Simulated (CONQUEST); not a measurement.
# Be₇Ru₃: density-of-states run (part 1 of 2)

- system: Be₇Ru₃ (slab, 10 atoms in the cell)
- method: Kohn-Sham DFT of a periodic cell, PBEsol, PseudoDojo NC PBEsol, no spin polarisation (CONQUEST 1.3)

The structure derives from a Materials Project entry.

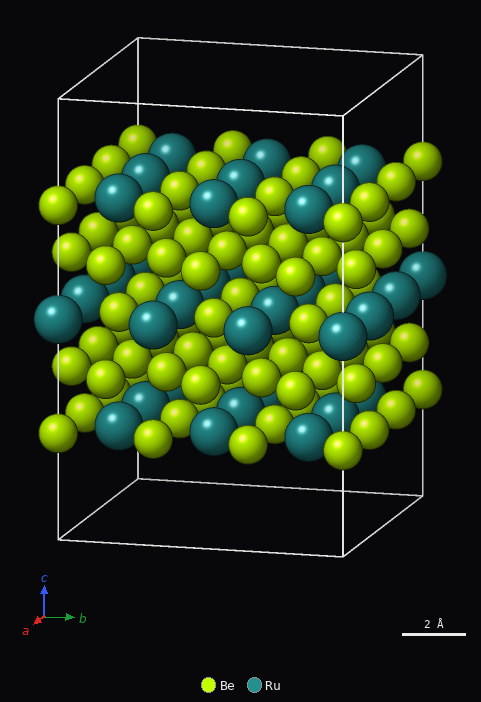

Figure 1. The input geometry (spheres-only view of the 3 × 3 repeat of the cell, with the vacuum cut short, seen slightly off an axis).

The input
```
IO.Title Be7Ru3
IO.Coordinates coords.dat
IO.FractionalAtomicCoords T
IO.Iprint 2
IO.Iprint_init 1
General.NumberOfSpecies 2
General.PseudopotentialType hamann
AtomMove.TypeOfRun static
AtomMove.FullStress T
Grid.GridCutoff 50
DM.SolutionMethod diagon
Diag.MPMesh T
Diag.GammaCentred T
Diag.MPMeshX 4
Diag.MPMeshY 4
Diag.MPMeshZ 1
Diag.kT 0.00367493
minE.SCTolerance 1e-3
SC.MaxIters 100
IO.AtomChargeOutput T
SC.KerkerPreCondition T
SC.KerkerFactor 0.3
SC.LinearMixingFactor 0.3
SC.AbsResidual T
IO.writeDOS T
IO.write_proj_DOS T
IO.DumpChargeDensity T
IO.DumpESPot T
%block ChemicalSpeciesLabel
1 9.010 Be
2 101.070 Ru
%endblock
```

Run as:
```bash
Conquest, then PostProcessCQ with the Process lines added to Conquest_input
```

Log
```
Simulation cell dimensions:     5.9812 a0 x     5.9812 a0 x    42.5137 a0

      Atomic coordinates (a0)
         Atom         X         Y         Z  Species
            1    0.0000    0.0000   28.3408        1
            2    2.9906    2.9906   28.3408        2
            3    2.9906    0.0000   24.7988        1
            4    0.0000    2.9906   24.7988        1
            5    2.9906    2.9906   21.2569        1
            6    0.0000    0.0000   21.2569        2
            7    0.0000    2.9906   17.7149        1
            8    2.9906    0.0000   17.7149        1
            9    0.0000    0.0000   14.1729        1
           10    2.9906    2.9906   14.1729        2

         Monkhorst-Pack mesh:   4 x   4 x   1 gamma-centred
        This calculation includes non-local pseudopotentials,
         with a maximum core radius of      8.12093677

    Job title: Be7Ru3
    Job to be run: static calculation

    Ground state search:
      Support functions represented with PAO basis
      1:1 PAO to SF mapping
      Non-spin-polarised electrons
      Solving for the K matrix using diagonalisation
      Using Fermi-Dirac smearing

    Integration grid size:     20 x   20 x  144

    Integration grid spacing:  0.299 a0 x 0.299 a0 x 0.295 a0

    Number of species:  2
    --------------------------------------------------------
    |   #  mass (au)  Charge (e)  SF Rad (a0)  NSF  Label  |
    --------------------------------------------------------
    |   1      9.010       4.000        8.673    6  Be     |
    |   2    101.070      16.000        8.374   19  Ru     |
    --------------------------------------------------------
          SCF tolerance:                 0.00100000
          SCF iterations:               100

    LibXC version:  6. 2. 2
    Using the GGA functional Perdew, Burke & Ernzerhof SOL
    Using the GGA functional Perdew, Burke & Ernzerhof SOL

           radial cut-off to be used is taken to be max PAO cut-off radius for this species:    8.120937

           greatest ang. mom. for making density from PAOs:  1

           radial cut-off to be used is taken to be max PAO cut-off radius for this species:    7.927485

           greatest ang. mom. for making density from PAOs:  2
    Minimum blocs/proc is      900. Maximum blocs/proc is      900
    set_atom_dens: In set_atomic_density, electrons :      76.000000000000
 matrix_size & matrix_size_padH =           99          99

    Screened ion int: energy:    -278.401405244342 Ha

    new_SC_potl: Starting.  Tolerance:  0.10000E-02

    PulayMixSC: Starting Pulay mixing, A_up =  0.300 A_dn =  0.300
    PulayMixSC: Spin non-polarised calculation.
    PulayMixSC: with Kerker preconditioning, q0 =  0.300
          Harris-Foulkes Energy            :      -400.395305451956631 Ha
          GroundState Energy (E-(1/2)TS)   :      -400.396879970440636 Ha
          Free Energy (E-TS)               :      -400.398454488924642 Ha
          DFT Total Energy                 :      -399.169279934782594 Ha
          Total number of electrons        :        76.000000000001052
    PulayMixSC: Pulay iteration     1 residual:              0.88138E+01
          Harris-Foulkes Energy            :      -400.266267834717723 Ha
          GroundState Energy (E-(1/2)TS)   :      -400.267683575443073 Ha
          Free Energy (E-TS)               :      -400.269099316168422 Ha
          DFT Total Energy                 :      -399.732254839949917 Ha
          Total number of electrons        :        76.000029527896615
    PulayMixSC: Pulay iteration     2 residual:              0.76751E-01
          Harris-Foulkes Energy            :      -400.193329936445593 Ha
          GroundState Energy (E-(1/2)TS)   :      -400.195513078499403 Ha
          Free Energy (E-TS)               :      -400.197696220553269 Ha
          DFT Total Energy                 :      -399.942409987876204 Ha
          Total number of electrons        :        76.000074246383832
    PulayMixSC: Pulay iteration     3 residual:              0.28959E-01
          Harris-Foulkes Energy            :      -400.190008068047291 Ha
          GroundState Energy (E-(1/2)TS)   :      -400.192129319416040 Ha
          Free Energy (E-TS)               :      -400.194250570784789 Ha
          DFT Total Energy                 :      -400.039773045745847 Ha
          Total number of electrons        :        76.000074372599954
    PulayMixSC: Pulay iteration     4 residual:              0.25166E-01
          Harris-Foulkes Energy            :      -400.182605519066954 Ha
          GroundState Energy (E-(1/2)TS)   :      -400.184512404896452 Ha
          Free Energy (E-TS)               :      -400.186419290725894 Ha
          DFT Total Energy                 :      -400.120088621147602 Ha
          Total number of electrons        :        76.000084955655709
    PulayMixSC: Pulay iteration     5 residual:              0.16479E-01
          Harris-Foulkes Energy            :      -400.178332286430759 Ha
          GroundState Energy (E-(1/2)TS)   :      -400.180289360342840 Ha
          Free Energy (E-TS)               :      -400.182246434254921 Ha
          DFT Total Energy                 :      -400.125790230098005 Ha
          Total number of electrons        :        76.000089194212961
    PulayMixSC: Pulay iteration     6 residual:              0.11217E-01
          Harris-Foulkes Energy            :      -400.174685857881570 Ha
          GroundState Energy (E-(1/2)TS)   :      -400.176771576225747 Ha
          Free Energy (E-TS)               :      -400.178857294569980 Ha
          DFT Total Energy                 :      -400.128519935698932 Ha
          Total number of electrons        :        76.000091877372341
    PulayMixSC: Pulay iteration     7 residual:              0.85140E-02
          Harris-Foulkes Energy            :      -400.173003119032160 Ha
          GroundState Energy (E-(1/2)TS)   :      -400.174918564120958 Ha
          Free Energy (E-TS)               :      -400.176834009209699 Ha
          DFT Total Energy                 :      -400.154113309837385 Ha
          Total number of electrons        :        76.000091551449273
    PulayMixSC: Pulay iteration     8 residual:              0.61131E-02
          Harris-Foulkes Energy            :      -400.172630307930660 Ha
          GroundState Energy (E-(1/2)TS)   :      -400.174513855280964 Ha
          Free Energy (E-TS)               :      -400.176397402631324 Ha
          DFT Total Energy                 :      -400.157853970341478 Ha
          Total number of electrons        :        76.000091631409887
    PulayMixSC: Pulay iteration     9 residual:              0.56548E-02
          Harris-Foulkes Energy            :      -400.171216214424533 Ha
          GroundState Energy (E-(1/2)TS)   :      -400.173077901867771 Ha
          Free Energy (E-TS)               :      -400.174939589311009 Ha
          DFT Total Energy                 :      -400.163793957765051 Ha
          Total number of electrons        :        76.000090616888244
    PulayMixSC: Pulay iteration    10 residual:              0.42831E-02
          Harris-Foulkes Energy            :      -400.171032746687672 Ha
          GroundState Energy (E-(1/2)TS)   :      -400.172900609231817 Ha
          Free Energy (E-TS)               :      -400.174768471775906 Ha
          DFT Total Energy                 :      -400.163780064865307 Ha
          Total number of electrons        :        76.000091059959288
    PulayMixSC: Pulay iteration    11 residual:              0.40061E-02
          Harris-Foulkes Energy            :      -400.170632357496629 Ha
          GroundState Energy (E-(1/2)TS)   :      -400.172484583753487 Ha
          Free Energy (E-TS)               :      -400.174336810010402 Ha
          DFT Total Energy                 :      -400.164360409359176 Ha
          Total number of electrons        :        76.000096558980061
    PulayMixSC: Pulay iteration    12 residual:              0.33495E-02
          Harris-Foulkes Energy            :      -400.170550983676549 Ha
          GroundState Energy (E-(1/2)TS)   :      -400.172403332862416 Ha
          Free Energy (E-TS)               :      -400.174255682048283 Ha
          DFT Total Energy                 :      -400.164439867149213 Ha
          Total number of electrons        :        76.000095917571471
    PulayMixSC: Pulay iteration    13 residual:              0.31924E-02
          Harris-Foulkes Energy            :      -400.170353667602399 Ha
          GroundState Energy (E-(1/2)TS)   :      -400.172206537378031 Ha
          Free Energy (E-TS)               :      -400.174059407153607 Ha
          DFT Total Energy                 :      -400.165134934251228 Ha
          Total number of electrons        :        76.000090969165541
    PulayMixSC: Pulay iteration    14 residual:              0.28337E-02
          Harris-Foulkes Energy            :      -400.169842764112332 Ha
          GroundState Energy (E-(1/2)TS)   :      -400.171702892224232 Ha
          Free Energy (E-TS)               :      -400.173563020336132 Ha
          DFT Total Energy                 :      -400.167119130288256 Ha
          Total number of electrons        :        76.000090334718635
    PulayMixSC: Pulay iteration    15 residual:              0.23860E-02
          Harris-Foulkes Energy            :      -400.169741598737346 Ha
          GroundState Energy (E-(1/2)TS)   :      -400.171604421905499 Ha
          Free Energy (E-TS)               :      -400.173467245073709 Ha
          DFT Total Energy                 :      -400.167483269621357 Ha
          Total number of electrons        :        76.000091476856483
    PulayMixSC: Pulay iteration    16 residual:              0.22995E-02
          Harris-Foulkes Energy            :      -400.169729042277709 Ha
          GroundState Energy (E-(1/2)TS)   :      -400.171592977699049 Ha
          Free Energy (E-TS)               :      -400.173456913120390 Ha
          DFT Total Energy                 :      -400.167767525086049 Ha
          Total number of electrons        :        76.000090219537853
    PulayMixSC: Pulay iteration    17 residual:              0.20934E-02
          Harris-Foulkes Energy            :      -400.169793903051755 Ha
          GroundState Energy (E-(1/2)TS)   :      -400.171658263203824 Ha
          Free Energy (E-TS)               :      -400.173522623355893 Ha
          DFT Total Energy                 :      -400.167811613717845 Ha
          Total number of electrons        :        76.000094061998553
    PulayMixSC: Pulay iteration    18 residual:              0.19256E-02
          Harris-Foulkes Energy            :      -400.169809598986831 Ha
          GroundState Energy (E-(1/2)TS)   :      -400.171674642050277 Ha
          Free Energy (E-TS)               :      -400.173539685113724 Ha
          DFT Total Energy                 :      -400.167838150792761 Ha
          Total number of electrons        :        76.000095737115672
    PulayMixSC: Pulay iteration    19 residual:              0.18725E-02
          Harris-Foulkes Energy            :      -400.169803477449477 Ha
          GroundState Energy (E-(1/2)TS)   :      -400.171668467322718 Ha
          Free Energy (E-TS)               :      -400.173533457195958 Ha
          DFT Total Energy                 :      -400.167852974169705 Ha
```

Cost: the CONQUEST run behind this took 71 s (wall time) on one thread of Intel Xeon at 2.8 GHz (Skylake/Cascade Lake). The host was shared with other jobs, which can slow a run.
